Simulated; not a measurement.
**Single-point calculation of Mn3ZnC**

The run: single-point calculation of Mn3ZnC (Pm-3m, 5 atoms in the cell). Method and program: DFT PBE, scalar-relativistic, plane waves, PAW, spin-polarised.

The structure derives from a Materials Project entry. Figures and captions count atoms from 1; the log counts them from 0 in places.

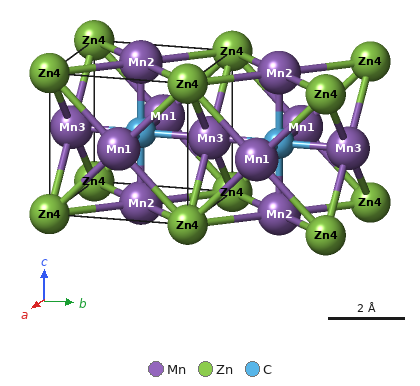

Fig. 1: The input geometry (ball-and-stick view of the cell of the calculation, repeated 1 × 2 × 1, seen slightly off an axis; atoms are numbered from 1 in the order of the input).

## The input
```yaml
crystal:
  lattice:
    - [3.8661404652, 0.0, 0.0]
    - [0.0, 3.8661404652, 0.0]
    - [0.0, 0.0, 3.8661404652]
  atoms:
    - { symbol: Mn, position: [0.0, 0.5, 0.5], spin: 3.5 }
    - { symbol: Mn, position: [0.5, 0.5, 0.0], spin: 3.5 }
    - { symbol: Mn, position: [0.5, 0.0, 0.5], spin: -3.5 }
    - { symbol: Zn, position: [0.0, 0.0, 0.0] }
    - { symbol: C, position: [0.5, 0.5, 0.5] }
basis:
  ecutwfc: 420
  ecutrho_ratio: 4
kpoints:
  mp_grid: { grid: [10, 10, 10] }
hamiltonian:
  xc: pbe
scf:
  occupations: { method: gaussian, width: 0.05 }
  lower_state_search: "off"
output:
  forces: true
  stress: true
  eigenvalues: true
  populations: true
magnetization:
  spin_polarized: true
```

Launched with:
```bash
dft run input.yaml --threads 2 --pin off --max-ram 5120MiB --backend cpu --events-out ev --progress --plain --runs-dir out
```

## Log
```
Engine: dft, aarch64-unknown-linux-gnu
Pseudopotentials: kind: paw
Pseudopotential: Mn, paw, valence charge 15, recommended cutoff 420 eV (normal), Mn.paw
Pseudopotential: Zn, paw, valence charge 12, recommended cutoff 420 eV (normal), Zn.paw
Pseudopotential: C, paw, valence charge 4, recommended cutoff 420 eV (normal), C.paw
Functional definition: PBE
  parameter kappa = 0.804
  parameter beta = 0.06672455060314922
  exchange = pbe_x(kappa = kappa, mu = beta*pi^2/3)
  correlation = pbe_c(beta = beta)
Crystal: 5 atoms, lattice volume = 57.787 Å³
Basis set: ecut = 420 eV, 1141 PW (Γ), exchange–correlation on 54×54×54 points (8 copies of the dense FFT grid, shifted against one another)
Bands: 43, of which v1, the nominal top of the filled ones, is band 31 counted from 1 (30 counted from 0)
Symmetry: 16 space group operations
Space group: P4/mmm (ITA 123), of the structure as read, at distance tolerance 3.9e-5 Å
Magnetic group: BNS 123.339 (UNI 999), of the structure as read, at distance tolerance 3.9e-5 Å
k-points: 126 of 1000
Non-local potential: Mn, projectors of the file, l = 0: 3, l = 1: 2, l = 2: 3, l = 3: 1
Non-local potential: Zn, projectors of the file, l = 0: 2, l = 1: 2, l = 2: 3, l = 3: 1
Non-local potential: C, projectors of the file, l = 0: 2, l = 1: 2, l = 2: 1
PAW form: soft (Blöchl's): semilocal exchange-correlation on the pseudo side does not see the compensation charge
PAW one-centre angular grid: Mn, 590 points (default); XC on 64 Gauss nodes
PAW one-centre angular grid: Zn, 590 points (default); XC on 64 Gauss nodes
PAW one-centre angular grid: C, 110 points (default); XC on 64 Gauss nodes
Initial density: superposition of atomic densities (chi_scale 0.1, normalization cell, long waves kept (reshape's long-wave potential 0.01 eV rms))
Starting moments: Σ|m| = 10.5 μB on 3 of 5 sites
Initial wavefunctions: pseudopotential atomic-orbital guess
Functional: x = pbe(κ = 0.804, μ = 0.2195149727645171), c = pbe(β = 0.06672455060314922)
SCF iter   1: F=—  HF=-15267.714601 eV  |F-HF|=—  |Δ(HF+E_count)|=         —  Δρ=5.68e-2 (↑4.74e-2 ↓5.68e-2)  dr2=8.29e0  dr2_m=4.84e-1  M=2.819 μB ∫|m|=9.119 μB  β_m=0.30  ethr=3.10e-3  ⟨swp⟩=5.7  Hψ=36592  notcnv=0  defer=65
preconditioner: auto → Kerker (q_TF=auto, 2.753 Å⁻¹)  [metal: Δε(μ)=0.001 eV  Ē_g=8.352 eV  σ=0.050 eV  W_gap=0.01  n_scr=18 (ndim 8)  ℏωp=29.7 eV  f_vac=0.000  D(μ)=6.23/eV (n_scr^D=80)]
spin=Collinear: Kerker preconditioning applied to the charge; magnetization (m = ρ↑ − ρ↓) channel mixes plain (no charge-response kernel on spin).
SCF iter   2: F=—  HF=-15266.722731 eV  |F-HF|=—  |Δ(HF+E_count)|=   9.92e-1  Δρ=4.90e-2 (↑4.90e-2 ↓3.41e-2)  dr2=3.26e0  dr2_m=6.11e-1  M=2.894 μB ∫|m|=8.926 μB  β_m=0.30  ethr=3.10e-3  ⟨swp⟩=2.1  Hψ=18704  notcnv=0  defer=1236
Mixer restart at iter 2: flushing history
spin-set hold released at iteration 2 (the charge has settled, or the pull on large starting moments outlasts its swing): the magnetisation degrees of freedom join the quasi-Newton model from the next iteration; the mixer history was flushed
SCF iter   3: F=—  HF=-15266.434581 eV  |F-HF|=—  |Δ(HF+E_count)|=   2.88e-1  Δρ=4.38e-2 (↑2.45e-2 ↓4.38e-2)  dr2=1.91e0  dr2_m=4.62e-1  M=2.666 μB ∫|m|=8.713 μB  β_m=0.54  ethr=3.10e-3  ⟨swp⟩=2.0  Hψ=14678  notcnv=0  defer=1236
SCF iter   4: F=—  HF=-15266.419388 eV  |F-HF|=—  |Δ(HF+E_count)|=   1.52e-2  Δρ=6.62e-2 (↑6.62e-2 ↓1.51e-2)  dr2=3.78e0  dr2_m=4.97e-1  M=2.724 μB ∫|m|=8.194 μB  β_m=0.31  ethr=3.10e-3  ⟨swp⟩=2.5  Hψ=15145  notcnv=0  defer=1236
SCF iter   5: F=—  HF=-15266.234527 eV  |F-HF|=—  |Δ(HF+E_count)|=   1.85e-1  Δρ=2.28e-2 (↑2.01e-2 ↓2.28e-2)  dr2=1.20e-1  dr2_m=2.22e-1  M=2.340 μB ∫|m|=7.861 μB  β_m=0.50  ethr=3.10e-3  ⟨swp⟩=2.2  Hψ=14756  notcnv=0  defer=1222
SCF iter   6: F=—  HF=-15266.348009 eV  |F-HF|=—  |Δ(HF+E_count)|=   1.13e-1  Δρ=1.90e-2 (↑1.33e-2 ↓1.90e-2)  dr2=3.96e-2  dr2_m=1.29e-1  M=1.713 μB ∫|m|=7.002 μB  β_m=0.71  ethr=1.97e-4  ⟨swp⟩=3.0  Hψ=19430  notcnv=0  defer=1218
SCF iter   7: F=—  HF=-15266.419715 eV  |F-HF|=—  |Δ(HF+E_count)|=   7.17e-2  Δρ=9.06e-3 (↑9.06e-3 ↓6.79e-3)  dr2=8.01e-2  dr2_m=1.82e-2  M=1.431 μB ∫|m|=6.501 μB  β_m=0.84  ethr=6.49e-5  ⟨swp⟩=2.7  Hψ=21639  notcnv=0  defer=1165
SCF iter   8: F=—  HF=-15266.421436 eV  |F-HF|=—  |Δ(HF+E_count)|=   1.72e-3  Δρ=6.25e-3 (↑6.25e-3 ↓5.24e-3)  dr2=3.95e-2  dr2_m=7.07e-3  M=1.262 μB ∫|m|=6.351 μB  β_m=0.85  ethr=6.49e-5  ⟨swp⟩=2.1  Hψ=16440  notcnv=0  defer=1165
SCF iter   9: F=—  HF=-15266.419625 eV  |F-HF|=—  |Δ(HF+E_count)|=   1.81e-3  Δρ=3.31e-3 (↑3.10e-3 ↓3.31e-3)  dr2=2.25e-3  dr2_m=4.58e-3  M=1.313 μB ∫|m|=6.450 μB  β_m=0.83  ethr=6.47e-5  ⟨swp⟩=2.0  Hψ=19226  notcnv=0  defer=1163
SCF iter  10: F=—  HF=-15266.420124 eV  |F-HF|=—  |Δ(HF+E_count)|=   4.99e-4  Δρ=2.64e-3 (↑2.64e-3 ↓2.50e-3)  dr2=1.04e-3  dr2_m=3.17e-3  M=1.251 μB ∫|m|=6.432 μB  β_m=0.91  ethr=3.69e-6  ⟨swp⟩=2.4  Hψ=15609  notcnv=0  defer=1163
SCF iter  11: F=—  HF=-15266.422057 eV  |F-HF|=—  |Δ(HF+E_count)|=   1.93e-3  Δρ=1.88e-3 (↑1.84e-3 ↓1.88e-3)  dr2=3.18e-3  dr2_m=1.15e-3  M=1.120 μB ∫|m|=6.376 μB  β_m=0.96  ethr=1.71e-6  ⟨swp⟩=2.4  Hψ=17911  notcnv=0  defer=1163
SCF iter  12: F=—  HF=-15266.422581 eV  |F-HF|=—  |Δ(HF+E_count)|=   5.24e-4  Δρ=6.81e-4 (↑6.81e-4 ↓4.14e-4)  dr2=2.35e-4  dr2_m=9.45e-5  M=1.004 μB ∫|m|=6.365 μB  β_m=0.98  ethr=1.71e-6  ⟨swp⟩=2.1  Hψ=20153  notcnv=0  defer=1168
SCF iter  13: F=—  HF=-15266.422719 eV  |F-HF|=—  |Δ(HF+E_count)|=   1.38e-4  Δρ=8.48e-4 (↑2.70e-4 ↓8.48e-4)  dr2=6.39e-4  dr2_m=6.72e-5  M=1.004 μB ∫|m|=6.379 μB  β_m=0.99  ethr=3.86e-7  ⟨swp⟩=2.0  Hψ=18224  notcnv=0  defer=1168
SCF iter  14: F=—  HF=-15266.422714 eV  |F-HF|=—  |Δ(HF+E_count)|=   5.37e-6  Δρ=3.37e-4 (↑3.37e-4 ↓9.80e-5)  dr2=6.55e-5  dr2_m=1.42e-5  M=0.992 μB ∫|m|=6.383 μB  β_m=0.93  ethr=3.86e-7  ⟨swp⟩=2.0  Hψ=15689  notcnv=0  defer=1167
SCF iter  15: F=—  HF=-15266.422684 eV  |F-HF|=—  |Δ(HF+E_count)|=   2.96e-5  Δρ=2.64e-4 (↑2.64e-4 ↓1.76e-4)  dr2=7.19e-5  dr2_m=8.68e-6  M=0.990 μB ∫|m|=6.387 μB  β_m=0.87  ethr=1.07e-7  ⟨swp⟩=2.0  Hψ=14310  notcnv=0  defer=1163
SCF iter  16: F=—  HF=-15266.422678 eV  |F-HF|=—  |Δ(HF+E_count)|=   5.69e-6  Δρ=4.72e-5 (↑4.72e-5 ↓4.52e-5)  dr2=1.17e-6  dr2_m=8.55e-7  M=0.988 μB ∫|m|=6.390 μB  β_m=0.92  ethr=1.07e-7  ⟨swp⟩=2.0  Hψ=12331  notcnv=0  defer=1163
SCF iter  17: F=—  HF=-15266.422679 eV  |F-HF|=—  |Δ(HF+E_count)|=   8.00e-7  Δρ=3.70e-5 (↑3.70e-5 ↓1.42e-5)  dr2=1.57e-6  dr2_m=1.09e-7  M=0.988 μB ∫|m|=6.392 μB  β_m=0.96  ethr=1.92e-9  ⟨swp⟩=2.0  Hψ=15548  notcnv=0  defer=1163
SCF iter  18: F=—  HF=-15266.422679 eV  |F-HF|=—  |Δ(HF+E_count)|=   7.00e-8  Δρ=1.78e-5 (↑1.17e-5 ↓1.78e-5)  dr2=4.44e-7  dr2_m=1.39e-8  M=0.989 μB ∫|m|=6.393 μB  β_m=0.90  ethr=1.92e-9  ⟨swp⟩=2.0  Hψ=12525  notcnv=0  defer=1163
SCF iter  19: F=-15266.422679 eV  HF=-15266.422679 eV  |F-HF|=1.27e-7  |Δ(HF+E_count)|=   2.03e-8  Δρ=8.05e-6 (↑7.39e-6 ↓8.05e-6)  dr2=6.44e-8  dr2_m=4.05e-9  M=0.989 μB ∫|m|=6.393 μB  ethr=1.64e-10  ⟨swp⟩=9.2  Hψ=51548  notcnv=0
SCF 1 converged in 19 iterations: F = -15266.422679 eV  dr2 = 6.44e-8
  greatest PAW one-centre occupation: 1.001 electrons in one spin orbital (limit 2), on the Mn atom at site 2 (counted from 0), in its partial waves of l = 1
```

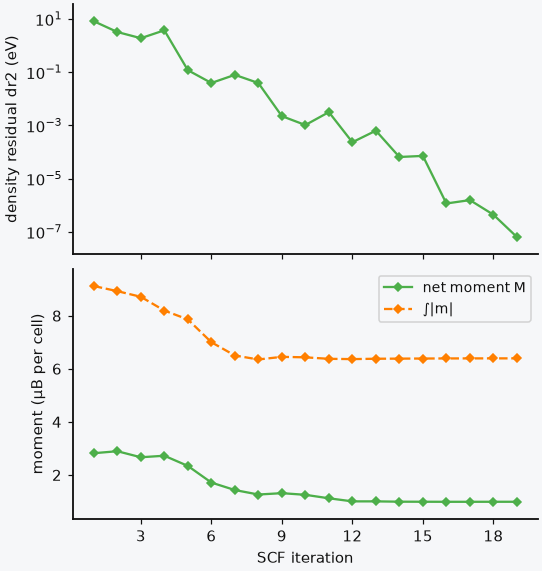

Fig. 2: Convergence of the self-consistent field: density residual dr2 and magnetic moment against the SCF iteration. The residual falls unevenly and jumps up by a factor of two or more 3 times on the way down. The net moment goes from 2.8 to 1.0 μB per cell.

```
SCF converged after 19 iterations
Magnetization: 0.9890 μB (30.9945 up, 30.0055 down)
Absolute magnetization: 6.4012 μB (∫|ρ↑−ρ↓|, with the PAW one-centre terms)
Spin contamination: 2.3476 ħ² per cell (⟨S²⟩ above its minimum at these occupations)
Per-site moments (μB) at R_I (Å): [(1.5259308787065264, 0.7973914709475), (1.525930878706528, 0.7973914709475), (-2.138651560891865, 0.7973914709475), (-0.018413561451882266, 1.1276818327345863), (-0.027539179132182522, 0.7973914709475)]
Free energy (F): -15266.422679 eV
Harris-Foulkes:  -15266.422679 eV  (|F-HF|=1.27e-7)
Internal energy: -15266.416465 eV  (E = F + TS)
E sigma→0 (E₀):  -15266.419572 eV
Entropy (-TS):   -0.006214 eV (-1.243 meV/atom)
Fermi energy:    15.253467 eV
--- Per-component energies (eV) ---
  E_band       = -567.904827
  E_kinetic    = 1138.701065
  E_local      = -7091.021098  (includes V_loc(G=0)·N_el)
  E_nonlocal   = 1358.333500
  E_hartree    = 2933.601044
  E_xc         = -529.515465
  E_vxc        = -552.438213  (∫ρ·V_xc dr)
  E_paw        = -5820.727785  (= ΣΔE_a)
  E_vpaw       = -1288.682765  (= ΣTr[D̂ρ^β])
  E_aug_tail   = -0.000346  (compensation charges beyond the density's cutoff)
  E_ewald      = -7255.787380
  E_smearing   = -0.006214  (= −TS)
  E_closure    = -0.000000  (closes the sum)
  Σ components = -15266.422679   (vs F -15266.422679, Δ=0.00e0)
--- Forces (eV/Å), atoms counted from 1 ---
  atom   1  Mn     0.00000000     0.00000000     0.00000000
  atom   2  Mn    -0.00000000     0.00000000     0.00000000
  atom   3  Mn     0.00000000     0.00000000     0.00000000
  atom   4  Zn     0.00000000     0.00000000     0.00000000
  atom   5  C      0.00000000     0.00000000     0.00000000
  max |Σ_I F_I| component: 1.45e-28 eV/Å
--- Stress (GPa, compression-positive) ---
       -4.771294       0.000000       0.000000
        0.000000      -0.018461       0.000000
        0.000000       0.000000      -4.771294
  P = ⅓ Tr σ = -3.1870 GPa (-31.870 kbar)
--- Band table (eV; the first three rows and the last of 252) ---
  k-point 0 ↑: bands = ["-64.8669", "-64.8352", "-62.6058", "-33.7370", "-33.7013", "-33.6356", "-33.6356", "-33.4759", "-33.4759", "-31.6638", "-31.2871", "-31.2871", "2.1319", "8.1928", "8.2750", "8.3178", "8.4236", "8.4236", "8.4680", "12.4057", "12.4637", "12.4958", "12.4958", "12.5007", "12.5007", "12.6208", "13.2002", "14.2146", "14.2146", "14.4837", "15.5439", "15.8055", "16.2564", "16.4015", "16.7221", "16.7221", "19.4853", "19.5900", "19.5900", "19.7229", "22.5782", "22.6514", "27.1424"]
  k-point 1 ↑: bands = ["-64.8661", "-64.8360", "-62.6058", "-33.7360", "-33.7021", "-33.6326", "-33.6325", "-33.4790", "-33.4790", "-31.6641", "-31.2876", "-31.2871", "2.2023", "8.2341", "8.2972", "8.3398", "8.4264", "8.4278", "8.4683", "12.0293", "12.1256", "12.1637", "12.5110", "12.6679", "12.7114", "12.7687", "13.1902", "14.1895", "14.2811", "14.5476", "15.5878", "15.8623", "16.2525", "16.3268", "16.6970", "16.7200", "19.1011", "19.6165", "19.7579", "20.1041", "22.6095", "23.0488", "26.8567"]
  k-point 2 ↑: bands = ["-64.8638", "-64.8382", "-62.6058", "-33.7331", "-33.7043", "-33.6243", "-33.6237", "-33.4878", "-33.4877", "-31.6648", "-31.2890", "-31.2871", "2.3990", "8.2443", "8.3404", "8.4337", "8.4387", "8.4687", "8.5033", "11.1982", "11.7984", "11.8963", "12.5534", "12.6993", "12.8911", "12.8935", "13.0860", "14.1213", "14.5034", "14.5056", "15.5780", "15.9671", "16.2119", "16.2508", "16.6243", "16.7144", "18.8327", "19.9692", "20.1803", "20.2794", "22.6598", "24.0517", "26.1829"]
  k-point 125 ↓: bands = ["-65.2935", "-62.9394", "-62.9394", "-34.1438", "-34.1438", "-33.8785", "-32.1690", "-31.9661", "-31.7520", "-31.5753", "-31.4743", "-31.4743", "4.8969", "7.9759", "8.0054", "8.0054", "8.6235", "8.6384", "9.1251", "9.2595", "9.2595", "10.3552", "13.3774", "13.9263", "13.9947", "13.9947", "14.0427", "14.0427", "14.1924", "14.7412", "14.9332", "14.9332", "16.6002", "16.6002", "16.6419", "16.6491", "18.9014", "18.9014", "19.0513", "19.1102", "25.9843", "26.7180", "26.7180"]
--- Löwdin populations: 5 sites ---
  site symbol       q [e]    m [muB]
     0     Mn     14.7183     1.8412
     1     Mn     14.7183     1.8412
     2     Mn     14.6162    -2.6061
     3     Zn     11.1053    -0.0099
     4      C      4.8709    -0.0420
  spilling = 0.015918 (of n_electrons = 61.000000)
```

## File populations.tsv
```
# site	symbol	l	j	q_up	q_dn
# orbitals = lowdin
# n_electrons = 61.000000
# spilling = 0.015918
0	Mn	0_3S	-	0.998747	0.998969
0	Mn	0_4S	-	0.372678	0.355126
0	Mn	1_3P	-	2.996880	2.996859
0	Mn	2_3D	-	3.911412	2.087603
1	Mn	0_3S	-	0.998747	0.998969
1	Mn	0_4S	-	0.372678	0.355126
1	Mn	1_3P	-	2.996880	2.996859
1	Mn	2_3D	-	3.911412	2.087603
2	Mn	0_3S	-	0.998958	0.998713
2	Mn	0_4S	-	0.348283	0.389392
2	Mn	1_3P	-	2.996854	2.996968
2	Mn	2_3D	-	1.660998	4.226075
3	Zn	0_4S	-	0.566730	0.583385
3	Zn	2_3D	-	4.980921	4.974215
4	C	0_2S	-	0.693344	0.696262
4	C	1_2P	-	1.721119	1.760219
```

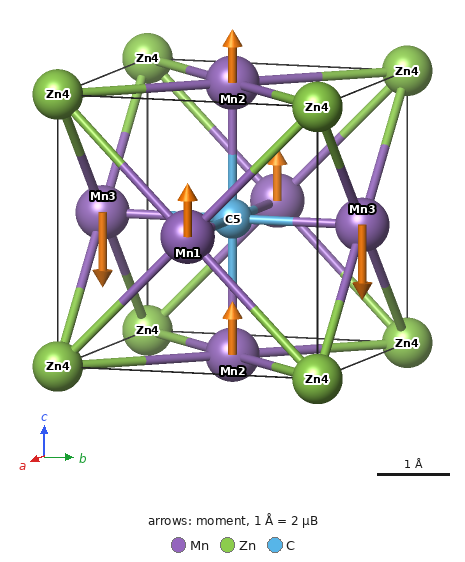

Fig. 3: Magnetic moments of the sites as orange arrows (ball-and-stick view of the cell of the calculation, seen slightly off an axis; atoms are numbered from 1 in the order of the input); small moments hardly show. The run is collinear, so the axis drawn is arbitrary. Site moments: Mn3 (−2.14 μB); Mn1, Mn2 (1.53 μB). They are counted near the atoms and needn't add up to the moment of the cell.

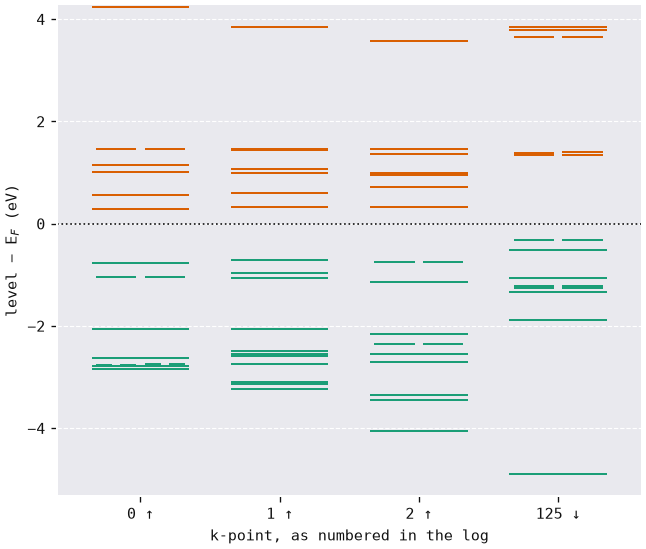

Fig. 4: Kohn–Sham levels near the Fermi level (dotted) at the few k-points that the log prints; levels within 0.02 eV of each other stand side by side. The system is metallic on the full mesh.

## Summary

```csv
quantity,value
outcome,converged
space group (tolerance 0.01 Å),Pm-3m (221)
electrons treated,61
free energy,−15266.4227 eV
Fermi energy,15.253 eV
gap on the k-point mesh,none (metallic)
net moment of the cell,0.99 μB
integrated absolute moment,6.40 μB
pressure,−3.19 GPa
largest force (length of the vector),under 0.001 eV/Å
hardware,"2 threads of Arm Neoverse V2, 112 GiB of memory available, shared host"
wall time,36 s (CPU time 70 s)
peak memory,0.67 GiB
```
